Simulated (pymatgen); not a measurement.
# X-ray and neutron powder patterns of CrSBr

CrSBr (space group Pmmn, No. 59); a = 3.540 Å, b = 4.755 Å and c = 8.394 Å (computed by DFT). The two patterns below are simulations from the same structure, for Co Kα radiation (1.7903 Å) and neutrons of 1.594 Å (without magnetic scattering). The axis Q = 4π sin θ/λ doesn’t depend on the wavelength, so lines of the same planes stand at the same place.

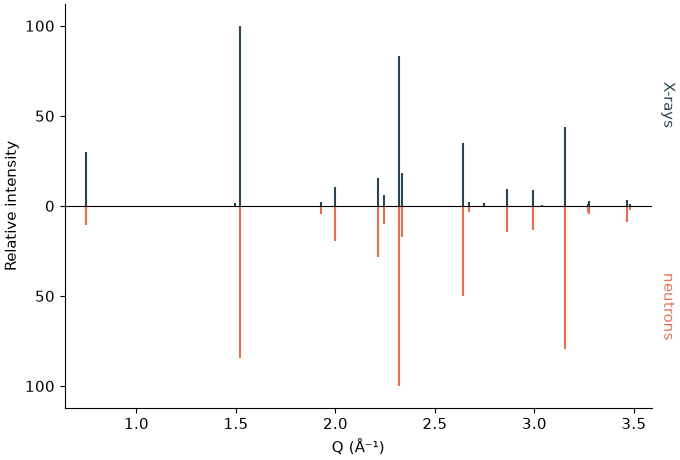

In the range that both cover, (011) (d = 4.138 Å) is the strongest line with X-rays and (102) (d = 2.706 Å) with neutrons. (113) goes from 44 % with X-rays to 80 % with neutrons. X-rays scatter from electrons, so Br with 35 of them outweighs S with 16, and the atoms' scattering falls off towards high Q. Neutrons scatter from nuclei, without such a fall-off, and with scattering lengths that have nothing to do with the number of electrons: 6.8 fm for Br, 3.6 fm for Cr and 2.8 fm for S. Both patterns are scaled to their strongest line in the range shown; lines under about 2 % are missing.

Measured cost of the runs behind these results (pymatgen, CrSBr), all on 1 thread of Arm Neoverse N1, shared host:

| run | wall time |
| --- | --- |
| X-ray powder pattern | 2.8 s |
| neutron powder pattern | 2.7 s |
